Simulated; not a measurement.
**Geometry relaxation, with input and output: Mn3Al (part 1 of 3)**

The run: geometry relaxation of Mn3Al (4 atoms in the cell). Method and program: DFT r2SCAN, scalar-relativistic, plane waves, PAW, spin-polarised.

The structure derives from a Materials Project entry. It belongs to a series of runs on one base structure; here: dispersion relaxed: none. Figures and captions count atoms from 1; the log counts them from 0 in places.

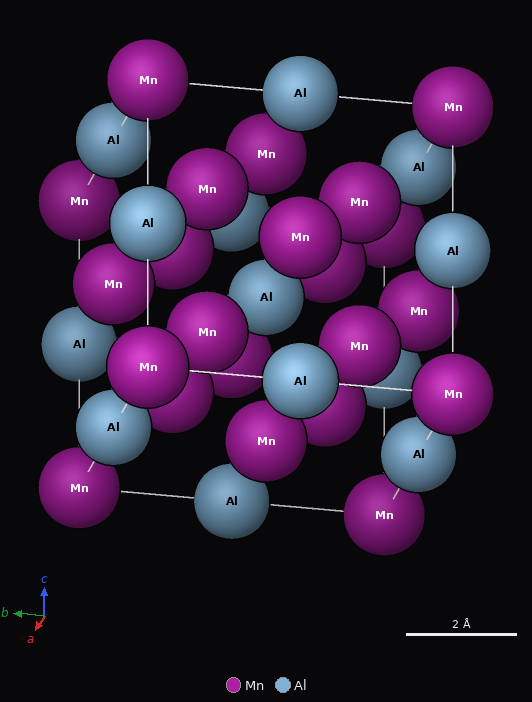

Fig. 1: The structure as given in the input (spheres-only view of the cell 4 times as large as that of the calculation, set on its symmetry axes, seen at an oblique angle).

The input:
```yaml
crystal:
  lattice:
    - [0.0, 2.858028, 2.858028]
    - [2.858028, 0.0, 2.858028]
    - [2.858028, 2.858028, 0.0]
  atoms:
    - { symbol: Mn, position: [0.75, 0.75, 0.75], spin: 3.23 }
    - { symbol: Mn, position: [0.25, 0.25, 0.25], spin: 3.23 }
    - { symbol: Mn, position: [0.0, 0.0, 0.0], spin: 0.24 }
    - { symbol: Al, position: [0.5, 0.5, 0.5] }
basis:
  ecutwfc: 500
kpoints:
  mp_grid: { grid: [12, 12, 12] }
hamiltonian:
  xc: r2scan
scf:
  occupations: { method: gaussian, width: 0.1 }
output:
  forces: true
  stress: true
  eigenvalues: true
  populations: true
magnetization:
  spin_polarized: true
relax:
  adjacent_minimum: "off"
  f_tol: 0.01
  max_steps: 60
  cell: { stress_tol: 0.05 }
```

Launched with:
```bash
dft run input.yaml --threads 1 --pin off --max-ram 2560MiB --backend cpu --events-out ev --progress --plain --runs-dir out
```

Output:
```
Engine: dft, x86_64-unknown-linux-gnu
Pseudopotentials: kind: paw
Pseudopotential: Mn, paw, valence charge 15, recommended cutoff 500 eV (meta_gga), Mn.paw
Pseudopotential: Al, paw, valence charge 3, recommended cutoff 500 eV (meta_gga), Al.paw
Functional definition: r2SCAN
  parameter k0 = 0.174
  parameter k1 = 0.065
  parameter a1 = 4.9479
  exchange = r2scan_x(k0 = k0, k1 = k1, a1 = a1)
  correlation = r2scan_c
Crystal: 4 atoms, lattice volume = 46.691 Å³
Basis set: ecut = 500 eV, 1243 PW (Γ), exchange–correlation on 120×120×120 points (64 copies of the dense FFT grid, shifted against one another)
Bands: 33, of which v1, the nominal top of the filled ones, is band 24 counted from 1 (23 counted from 0)
Symmetry: 48 space group operations
Space group: Fm-3m (ITA 225), of the structure as read, at distance tolerance 3.6e-5 Å
Magnetic group: BNS 225.116 (UNI 1618), of the structure as read, at distance tolerance 3.6e-5 Å
k-points: 72 of 1728
Non-local potential: Mn, projectors of the file, l = 0: 3, l = 1: 2, l = 2: 3, l = 3: 1
Non-local potential: Al, projectors of the file, l = 0: 2, l = 1: 2, l = 2: 1
PAW form: soft (Blöchl's): semilocal exchange-correlation on the pseudo side does not see the compensation charge
PAW frozen core: Mn, regenerated for the run's functional (the file was generated under x = pbe(κ = 0.804, μ = 0.2195149727645171), c = pbe(β = 0.06672455060314922))
PAW frozen core: Al, regenerated for the run's functional (the file was generated under x = pbe(κ = 0.804, μ = 0.2195149727645171), c = pbe(β = 0.06672455060314922))
PAW one-centre angular grid: Mn, 590 points (default); XC on 160 Gauss nodes
PAW one-centre angular grid: Al, 302 points (default); XC on 160 Gauss nodes
Initial density: superposition of atomic densities (chi_scale 0.1, normalization cell)
Starting moments: Σ|m| = 6.7 μB on 3 of 4 sites
Initial wavefunctions: pseudopotential atomic-orbital guess
Functional: x = r2scan, c = r2scan; τ floored in thin density (d = 2e-4 eV/Å³)
SCF iter   1: F=—  HF=-12251.128675 eV  |F-HF|=—  |Δ(HF+E_count)|=         —  Δρ=5.40e-2 (↑5.40e-2 ↓5.21e-2)  dr2=3.62e0  dr2_τ=2.29e-2  dr2_m=1.13e-1  M=5.858 μB ∫|m|=6.319 μB  β_m=1.00  ethr=3.10e-3  ⟨swp⟩=5.1  Hψ=16088  notcnv=0
Mixer restart at iter 1: flushing history
preconditioner: auto → Kerker (q_TF=auto, 2.741 Å⁻¹)  [metal: Δε(μ)=0.014 eV  Ē_g=6.685 eV  σ=0.100 eV  W_gap=0.08  n_scr=14 (ndim 8)  ℏωp=26.6 eV  f_vac=0.000  D(μ)=4.63/eV (n_scr^D=58)]
spin=Collinear: Kerker preconditioning applied to the charge; magnetization (m = ρ↑ − ρ↓) channel mixes plain (no charge-response kernel on spin).
SCF iter   2: F=—  HF=-12250.213627 eV  |F-HF|=—  |Δ(HF+E_count)|=   9.15e-1  Δρ=2.85e-2 (↑1.58e-2 ↓2.85e-2)  dr2=5.18e-1  dr2_τ=1.25e-2  dr2_m=1.03e-1  M=5.927 μB ∫|m|=6.780 μB  β_m=1.00  ethr=3.10e-3  ⟨swp⟩=3.2  Hψ=10052  notcnv=0  defer=243  κ⁻¹=1.0e0(r=1)
SCF iter   3: F=—  HF=-12250.987998 eV  |F-HF|=—  |Δ(HF+E_count)|=   7.74e-1  Δρ=1.50e-2 (↑1.50e-2 ↓1.05e-2)  dr2=2.61e-1  dr2_τ=1.32e-3  dr2_m=1.71e-2  M=5.973 μB ∫|m|=7.058 μB  β_m=1.00  ethr=1.08e-3  ⟨swp⟩=2.0  Hψ=9276  notcnv=0  defer=245  κ⁻¹=6.3e-2(r=2)
SCF iter   4: F=—  HF=-12251.722120 eV  |F-HF|=—  |Δ(HF+E_count)|=         —  Δρ=1.84e-2 (↑1.84e-2 ↓1.27e-2)  dr2=1.97e-1  dr2_τ=1.52e-3  dr2_m=5.08e-2  M=5.947 μB ∫|m|=7.260 μB  β_m=1.00  ethr=5.44e-4  ⟨swp⟩=2.3  Hψ=6806  notcnv=0  defer=249
Mixer restart at iter 4: flushing history
SCF iter   5: F=—  HF=-12252.369138 eV  |F-HF|=—  |Δ(HF+E_count)|=         —  Δρ=3.37e-2 (↑3.37e-2 ↓1.93e-2)  dr2=1.02e0  dr2_τ=2.33e-3  dr2_m=4.39e-2  M=6.055 μB ∫|m|=7.416 μB  β_m=1.00  ethr=1.04e-4  ⟨swp⟩=2.3  Hψ=9521  notcnv=0  defer=250
Mixer restart at iter 5: flushing history
SCF iter   6: F=—  HF=-12252.326403 eV  |F-HF|=—  |Δ(HF+E_count)|=   4.27e-2  Δρ=1.48e-2 (↑1.11e-2 ↓1.48e-2)  dr2=3.04e-1  dr2_τ=4.19e-3  dr2_m=1.00e-2  M=6.026 μB ∫|m|=7.333 μB  β_m=1.00  ethr=1.04e-4  ⟨swp⟩=2.9  Hψ=10607  notcnv=0  defer=265  κ⁻¹=1.0e0(r=1)
SCF iter   7: F=—  HF=-12252.378289 eV  |F-HF|=—  |Δ(HF+E_count)|=   5.19e-2  Δρ=4.92e-3 (↑4.86e-3 ↓4.92e-3)  dr2=6.55e-2  dr2_τ=1.57e-4  dr2_m=2.00e-3  M=6.004 μB ∫|m|=7.251 μB  β_m=1.00  ethr=1.04e-4  ⟨swp⟩=2.2  Hψ=8912  notcnv=0  defer=266  κ⁻¹=1.2e-1(r=2)
SCF iter   8: F=—  HF=-12252.376314 eV  |F-HF|=—  |Δ(HF+E_count)|=   1.97e-3  Δρ=2.97e-3 (↑2.74e-3 ↓2.97e-3)  dr2=2.06e-2  dr2_τ=1.42e-4  dr2_m=2.17e-4  M=5.999 μB ∫|m|=7.199 μB  β_m=1.00  ethr=1.04e-4  ⟨swp⟩=2.0  Hψ=7075  notcnv=0  defer=263  κ⁻¹=4.2e-3(r=3)
SCF iter   9: F=—  HF=-12252.367733 eV  |F-HF|=—  |Δ(HF+E_count)|=   8.58e-3  Δρ=1.47e-3 (↑1.47e-3 ↓1.22e-3)  dr2=2.04e-3  dr2_τ=2.78e-5  dr2_m=8.94e-5  M=6.002 μB ∫|m|=7.150 μB  β_m=1.00  ethr=4.29e-5  ⟨swp⟩=2.0  Hψ=7513  notcnv=0  defer=263  κ⁻¹=5.2e-4(r=4)
SCF iter  10: F=—  HF=-12252.373484 eV  |F-HF|=—  |Δ(HF+E_count)|=   5.75e-3  Δρ=1.11e-3 (↑1.11e-3 ↓7.01e-4)  dr2=1.30e-3  dr2_τ=7.82e-6  dr2_m=3.11e-5  M=6.002 μB ∫|m|=7.153 μB  β_m=1.00  ethr=4.26e-6  ⟨swp⟩=2.0  Hψ=9210  notcnv=0  defer=263  κ⁻¹=1.2e-4(r=5)
SCF iter  11: F=—  HF=-12252.375305 eV  |F-HF|=—  |Δ(HF+E_count)|=   1.82e-3  Δρ=5.02e-4 (↑5.02e-4 ↓4.31e-4)  dr2=2.96e-4  dr2_τ=3.44e-6  dr2_m=1.69e-5  M=6.002 μB ∫|m|=7.164 μB  β_m=1.00  ethr=2.71e-6  ⟨swp⟩=2.0  Hψ=6682  notcnv=0  defer=263  κ⁻¹=5.8e-5(r=6)
SCF iter  12: F=—  HF=-12252.375076 eV  |F-HF|=—  |Δ(HF+E_count)|=   2.29e-4  Δρ=3.05e-4 (↑3.05e-4 ↓2.27e-4)  dr2=5.97e-5  dr2_τ=9.00e-7  dr2_m=2.22e-6  M=6.001 μB ∫|m|=7.168 μB  β_m=1.00  ethr=6.17e-7  ⟨swp⟩=2.0  Hψ=7353  notcnv=0  defer=263  κ⁻¹=7.5e-6(r=7)
SCF iter  13: F=—  HF=-12252.375318 eV  |F-HF|=—  |Δ(HF+E_count)|=   2.42e-4  Δρ=2.24e-4 (↑2.24e-4 ↓2.12e-4)  dr2=4.81e-5  dr2_τ=2.76e-7  dr2_m=4.91e-6  M=6.002 μB ∫|m|=7.166 μB  β_m=1.00  ethr=1.24e-7  ⟨swp⟩=2.0  Hψ=8279  notcnv=0  defer=263  κ⁻¹=2.2e-6(r=8)
SCF iter  14: F=—  HF=-12252.375370 eV  |F-HF|=—  |Δ(HF+E_count)|=   5.17e-5  Δρ=9.43e-5 (↑8.70e-5 ↓9.43e-5)  dr2=9.99e-6  dr2_τ=6.85e-8  dr2_m=4.35e-7  M=6.002 μB ∫|m|=7.166 μB  β_m=1.00  ethr=1.00e-7  ⟨swp⟩=2.0  Hψ=6382  notcnv=0  defer=263  κ⁻¹=4.2e-6(r=8)
SCF iter  15: F=—  HF=-12253.056982 eV  |F-HF|=—  |Δ(HF+E_count)|=         —  Δρ=8.14e-2 (↑8.14e-2 ↓5.91e-2)  dr2=1.65e-1  dr2_τ=3.13e-2  dr2_m=2.08e0  M=4.163 μB ∫|m|=5.479 μB  β_m=1.00  ethr=2.08e-8  ⟨swp⟩=2.0  Hψ=6454  notcnv=0  defer=263
Mixer restart at iter 15: flushing history
SCF iter  16: F=—  HF=-12252.346114 eV  |F-HF|=—  |Δ(HF+E_count)|=   7.11e-1  Δρ=4.91e-2 (↑4.91e-2 ↓1.60e-2)  dr2=4.52e-1  dr2_τ=7.08e-3  dr2_m=4.26e-1  M=5.027 μB ∫|m|=6.186 μB  β_m=1.00  ethr=1.04e-4  ⟨swp⟩=3.0  Hψ=10502  notcnv=0  defer=263
SCF iter  17: F=—  HF=-12252.262377 eV  |F-HF|=—  |Δ(HF+E_count)|=   8.37e-2  Δρ=2.41e-2 (↑2.41e-2 ↓8.66e-3)  dr2=9.36e-2  dr2_τ=2.98e-3  dr2_m=1.04e-1  M=5.513 μB ∫|m|=6.600 μB  β_m=1.00  ethr=1.04e-4  ⟨swp⟩=2.5  Hψ=10591  notcnv=0  defer=272  κ⁻¹=1.0e0(r=1)
SCF iter  18: F=—  HF=-12252.167453 eV  |F-HF|=—  |Δ(HF+E_count)|=   9.49e-2  Δρ=5.44e-3 (↑5.44e-3 ↓3.93e-3)  dr2=8.68e-3  dr2_τ=2.68e-4  dr2_m=1.97e-3  M=5.909 μB ∫|m|=6.985 μB  β_m=1.00  ethr=1.04e-4  ⟨swp⟩=2.3  Hψ=9265  notcnv=0  defer=272  κ⁻¹=2.6e-2(r=2)
SCF iter  19: F=—  HF=-12252.268786 eV  |F-HF|=—  |Δ(HF+E_count)|=   1.01e-1  Δρ=3.49e-3 (↑3.49e-3 ↓3.05e-3)  dr2=4.04e-3  dr2_τ=1.03e-4  dr2_m=1.12e-3  M=5.957 μB ∫|m|=7.065 μB  β_m=1.00  ethr=1.81e-5  ⟨swp⟩=2.0  Hψ=9610  notcnv=0  defer=269  κ⁻¹=3.1e-3(r=3)
SCF iter  20: F=—  HF=-12252.353110 eV  |F-HF|=—  |Δ(HF+E_count)|=   8.43e-2  Δρ=1.42e-3 (↑1.22e-3 ↓1.42e-3)  dr2=1.82e-3  dr2_τ=2.09e-5  dr2_m=1.52e-4  M=5.988 μB ∫|m|=7.134 μB  β_m=1.00  ethr=8.41e-6  ⟨swp⟩=2.1  Hψ=9428  notcnv=0  defer=265  κ⁻¹=7.6e-4(r=4)
SCF iter  21: F=—  HF=-12252.374948 eV  |F-HF|=—  |Δ(HF+E_count)|=   2.18e-2  Δρ=1.83e-3 (↑1.83e-3 ↓1.62e-3)  dr2=8.88e-4  dr2_τ=1.91e-5  dr2_m=1.13e-3  M=5.992 μB ∫|m|=7.143 μB  β_m=1.00  ethr=3.80e-6  ⟨swp⟩=2.0  Hψ=9400  notcnv=0  defer=261  κ⁻¹=5.5e-4(r=5)
SCF iter  22: F=—  HF=-12252.374992 eV  |F-HF|=—  |Δ(HF+E_count)|=   4.42e-5  Δρ=1.49e-3 (↑1.49e-3 ↓1.44e-3)  dr2=7.22e-4  dr2_τ=1.56e-5  dr2_m=8.14e-4  M=5.996 μB ∫|m|=7.149 μB  β_m=1.00  ethr=1.85e-6  ⟨swp⟩=2.1  Hψ=7978  notcnv=0  defer=260  κ⁻¹=3.1e-5(r=6)
SCF iter  23: F=—  HF=-12252.375195 eV  |F-HF|=—  |Δ(HF+E_count)|=   2.03e-4  Δρ=9.47e-4 (↑9.47e-4 ↓8.07e-4)  dr2=1.75e-4  dr2_τ=5.24e-6  dr2_m=2.89e-4  M=6.000 μB ∫|m|=7.156 μB  β_m=1.00  ethr=1.50e-6  ⟨swp⟩=2.1  Hψ=7924  notcnv=0  defer=260  κ⁻¹=1.4e-5(r=7)
SCF iter  24: F=—  HF=-12252.375111 eV  |F-HF|=—  |Δ(HF+E_count)|=   8.43e-5  Δρ=4.11e-4 (↑4.11e-4 ↓3.63e-4)  dr2=1.06e-4  dr2_τ=1.63e-6  dr2_m=3.34e-5  M=6.005 μB ∫|m|=7.167 μB  β_m=1.00  ethr=3.64e-7  ⟨swp⟩=2.0  Hψ=8184  notcnv=0  defer=260  κ⁻¹=4.5e-6(r=8)
SCF iter  25: F=—  HF=-12252.375133 eV  |F-HF|=—  |Δ(HF+E_count)|=         —  Δρ=3.81e-4 (↑3.68e-4 ↓3.81e-4)  dr2=4.35e-5  dr2_τ=1.41e-6  dr2_m=4.65e-5  M=6.004 μB ∫|m|=7.166 μB  ethr=2.20e-7  ⟨swp⟩=2.2  Hψ=5965  notcnv=0  defer=260
Mixer restart at iter 25: flushing history
SCF iter  26: F=—  HF=-12252.375364 eV  |F-HF|=—  |Δ(HF+E_count)|=         —  Δρ=2.72e-5 (↑2.14e-5 ↓2.72e-5)  dr2=5.18e-7  dr2_τ=1.12e-8  dr2_m=4.09e-8  M=6.002 μB ∫|m|=7.165 μB  β_m=1.00  ethr=2.08e-8  ⟨swp⟩=3.7  Hψ=9802  notcnv=0  defer=200
SCF iter  27: F=—  HF=-12252.375365 eV  |F-HF|=—  |Δ(HF+E_count)|=   1.53e-6  Δρ=2.19e-5 (↑1.73e-5 ↓2.19e-5)  dr2=4.09e-7  dr2_τ=6.47e-9  dr2_m=2.08e-8  M=6.002 μB ∫|m|=7.165 μB  β_m=1.00  ethr=1.08e-9  ⟨swp⟩=2.0  Hψ=7299  notcnv=0  defer=200  κ⁻¹=1.0e0(r=1)
SCF iter  28: F=—  HF=-12252.375367 eV  |F-HF|=—  |Δ(HF+E_count)|=   1.88e-6  Δρ=1.55e-5 (↑1.17e-5 ↓1.55e-5)  dr2=3.08e-7  dr2_τ=1.84e-9  dr2_m=7.98e-9  M=6.002 μB ∫|m|=7.166 μB  β_m=1.00  ethr=8.52e-10  ⟨swp⟩=2.0  Hψ=8232  notcnv=0  defer=201  κ⁻¹=1.3e-2(r=2)
SCF iter  29: F=—  HF=-12252.375368 eV  |F-HF|=—  |Δ(HF+E_count)|=   4.72e-7  Δρ=1.12e-5 (↑1.12e-5 ↓4.61e-6)  dr2=9.32e-8  dr2_τ=7.29e-10  dr2_m=8.25e-9  M=6.002 μB ∫|m|=7.166 μB  β_m=1.00  ethr=6.41e-10  ⟨swp⟩=2.0  Hψ=7258  notcnv=0  defer=201  κ⁻¹=2.6e-3(r=3)
SCF iter  30: F=—  HF=-12252.375368 eV  |F-HF|=—  |Δ(HF+E_count)|=   3.78e-8  Δρ=5.63e-6 (↑5.63e-6 ↓3.20e-6)  dr2=2.65e-8  dr2_τ=2.94e-10  dr2_m=3.45e-9  M=6.002 μB ∫|m|=7.166 μB  β_m=1.00  ethr=1.94e-10  ⟨swp⟩=2.2  Hψ=6635  notcnv=0  defer=201  κ⁻¹=2.4e-3(r=4)
SCF iter  31: F=-12252.375368 eV  HF=-12252.375368 eV  |F-HF|=4.93e-9  |Δ(HF+E_count)|=   3.75e-8  Δρ=2.87e-6 (↑2.50e-6 ↓2.87e-6)  dr2=8.63e-9  dr2_τ=1.10e-10  dr2_m=1.28e-10  M=6.002 μB ∫|m|=7.166 μB  ethr=5.51e-11  ⟨swp⟩=5.9  Hψ=19524  notcnv=0
SCF 1 converged in 31 iterations: F = -12252.375368 eV  dr2 = 8.63e-9
  greatest PAW one-centre occupation: 1.002 electrons in one spin orbital (limit 2), on the Mn atom at site 1 (counted from 0), in its partial waves of l = 1
relax step   1: F+E_penalty+E_count = -12252.37536757 eV  Δ(F+E_penalty+E_count) = +0.000e0 eV  max|allowed force component| = 4.915e-18 eV/Å  Δτ_max = 0.0000 Å  P = +18.012 GPa  Ω = 46.691 Å³  (31 SCF iters, dr2 threshold 1.00e-7 eV, accepted)
Crystal: 4 atoms, lattice volume = 49.594 Å³
Initial density: handed on by an earlier stage of this run
Starting moments: Σ|m| = 6.7 μB on 3 of 4 sites; this step starts from the density that it was given
Initial wavefunctions: those handed on with the density
iter 1 solved again at ethr=1.82e-4 eV; its pass at ethr=3.10e-3 eV (dr2=8.75e-2 eV) is discarded
```

Cost: the r2SCAN cell relaxation behind this (4 atoms in its input) needed 2.1 min (wall time) on one thread of Intel Xeon 6975P-C (Granite Rapids), with a peak memory of 0.74 GiB. The host was shared, and the program was a development build.
